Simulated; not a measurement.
## Single-point calculation of B2N2 (charge −1)

- system: B2N2, charge −1, multiplicity 2
- method: UKS PBE0-D4/def2-TZVPD

The geometry comes from this level: r2SCAN-D4/def2-TZVP.

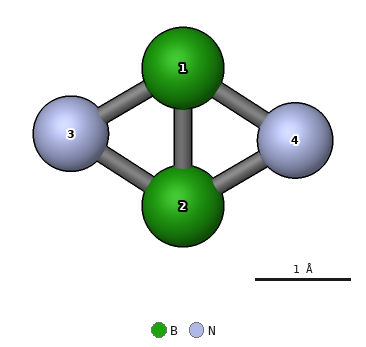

The structure as given in the input (ball-and-stick view, seen at an oblique angle; atoms are numbered from 1 in the order of the input).

**Input file**
```yaml
crystal:
  periodic: [false, false, false]
  atoms:
    - {symbol: B, position_ang: [-0.035188, 0.742542, -0.066755]}
    - {symbol: B, position_ang: [0.035144, -0.742551, 0.066733]}
    - {symbol: N, position_ang: [-1.188201, -0.057534, -0.013788]}
    - {symbol: N, position_ang: [1.188245, 0.057533, 0.013800]}
basis:
  gaussian: {orbitals: def2-TZVPD}
total_charge: -1
magnetization: {spin_polarized: true, initial_magnetization: 1}
hamiltonian: {xc: pbe0, dispersion: d4}
output: {orbitals: {seedname: orbitals}}
```

Launch command:
```bash
dft run in.yaml --threads 4 --pin off --events-out ev --progress --plain --max-ram 3916MiB
```

**Output**
```
Functional definition: PBE0
  name "PBE0"
  cite "Adamo & Barone, J. Chem. Phys. 110, 6158 (1999) doi:10.1063/1.478522"
  cite "Perdew, Burke & Ernzerhof, Phys. Rev. Lett. 77, 3865 (1996) doi:10.1103/PhysRevLett.77.3865"
  parent pbe
  parameter a = 0.25
  parameter kappa = 0.804
  parameter beta = 0.06672455060314922
  exchange = (1 - a)*pbe_x(kappa = kappa, mu = beta*pi^2/3) + a*exact_x
  correlation = pbe_c(beta = beta)
688 factors; their error is unknown
mean field evaluation 1: about -4324.0443 eV, gradient 2.7e1 eV
mean field evaluation 2: about -4313.7744 eV, gradient 5.1e1 eV
mean field evaluation 4: about -4327.3256 eV, gradient 2.2e0 eV
mean field evaluation 8: about -4327.3621 eV, gradient 9.9e-2 eV
mean field evaluation 16: about -4327.3748 eV, gradient 6.1e-5 eV
mean field -4327.37478154 eV, -159.0280900217 hartree, gradient 6.3e-6 eV, S^2 0.776192; 2 other end points of the search recorded, 0 dependent functions left out
reference -4327.37481443 eV, -159.0280912301 hartree; 13, 12 occupied and 135, 136 virtual orbitals, 688 factors
Total energy: -4327.44236212 eV, -159.0305735621 hartree
```

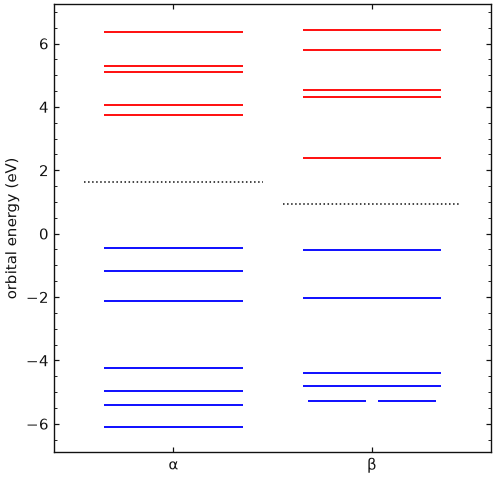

Orbital energies near the frontier for α and β spins; the dotted line parts filled from empty levels, and levels within 0.02 eV of each other stand side by side. α: highest filled −0.45 eV, lowest empty 3.74 eV, 4.19 eV apart; β: highest filled −0.52 eV, lowest empty 2.38 eV, 2.90 eV apart.

**Results in brief**

```json
{"quantity": "outcome", "value": "converged"}
{"quantity": "total energy", "value": "−4327.4424 eV"}
{"quantity": "mean-field energy", "value": "−4327.3748 eV"}
{"quantity": "dispersion energy", "value": "−0.0675 eV"}
{"quantity": "⟨S²⟩", "value": "0.776"}
{"quantity": "SCF solution under orbital rotations", "value": "stable"}
{"quantity": "HOMO (either spin)", "value": "−0.45 eV"}
{"quantity": "LUMO (either spin)", "value": "2.38 eV"}
{"quantity": "hardware", "value": "4 threads of Arm Neoverse V1, 23 GiB of memory available, shared host"}
{"quantity": "wall time", "value": "1.7 s (CPU time 6.1 s)"}
{"quantity": "peak memory", "value": "0.25 GiB"}
```
